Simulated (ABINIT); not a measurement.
# Band structure of CaC₂

CaC₂, tetragonal, space group I4/mmm (No. 139), with a = 3.869 Å and c = 6.404 Å. These bands were computed with PBEsol in ABINIT (a plane-wave cutoff of 1007 eV). Dots are the computed points. Zero is the top of the valence band.

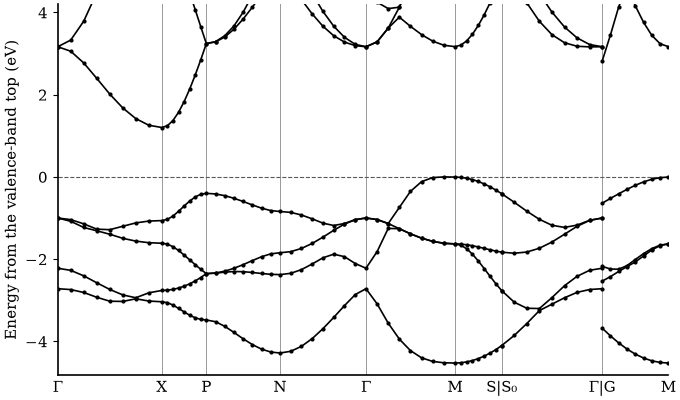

## Exercises

1. Where on the path is the highest filled state?
2. Where does the lowest empty state lie?
3. Is the gap on this path direct, and how large is it?

## Answers

1. Between M and Γ (about 12 % of the way from M).
2. At X.
3. Indirect, 1.20 eV; the smallest vertical gap is 2.26 eV.

Gaps from PBEsol tend to fall short of measured ones, often by a third or more. Whether CaC₂ takes this structure at room conditions isn't tested here.

Wall times in the study that this comes from, which may hold more runs than are used here (ABINIT, PBEsol, CaC2, 3 atoms, cutoff 37 Ha), all on 4 MPI ranks of Arm Neoverse V2, shared host:

| run | k-mesh | wall time |
| --- | --- | --- |
| SCF | 8×8×8 | 26 s |
| bands | – | 28 s |

Each time is that of one step. Some steps read the files of earlier runs, which need not all be listed here.
